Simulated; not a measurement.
# Na on the W site in Na₂WO₄: how the atoms around it move

Na on the W site in Na₂WO₄, a crystal with space group Fd3̄m: charge state −1, in a supercell of 56 atoms whose total spin moment was set to 2 μB. The atoms were relaxed with PBEsol.

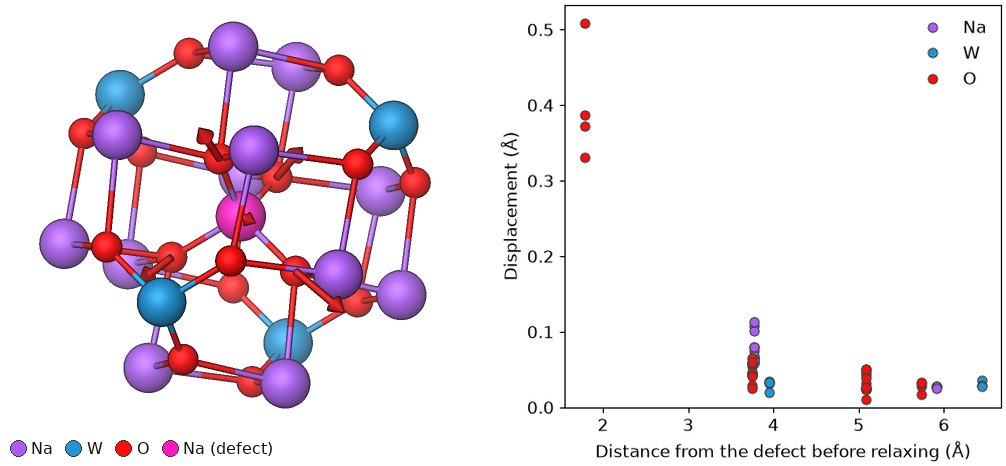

Left: the surroundings of the defect before relaxing, with arrows 3 times as long as the displacements. Right: how far each other atom moves.

The nearest neighbours of the Na atom are four O. Their distance from it grows from 1.79 to 2.19 Å on average. Na itself leaves the site's centre by 0.13 Å. The largest displacement of another atom is 0.51 Å; beyond 4.6 Å, half the shortest distance between a defect and its periodic image, no atom moves by more than 0.06 Å.

Measured cost: 8.8 min on 4 threads of Arm Neoverse V1, shared host (relaxation of atoms, PBEsol, spin-polarised, Na17W7O32, 56 atoms, charge -1, k-mesh 1×1×1, cutoff 420 eV).
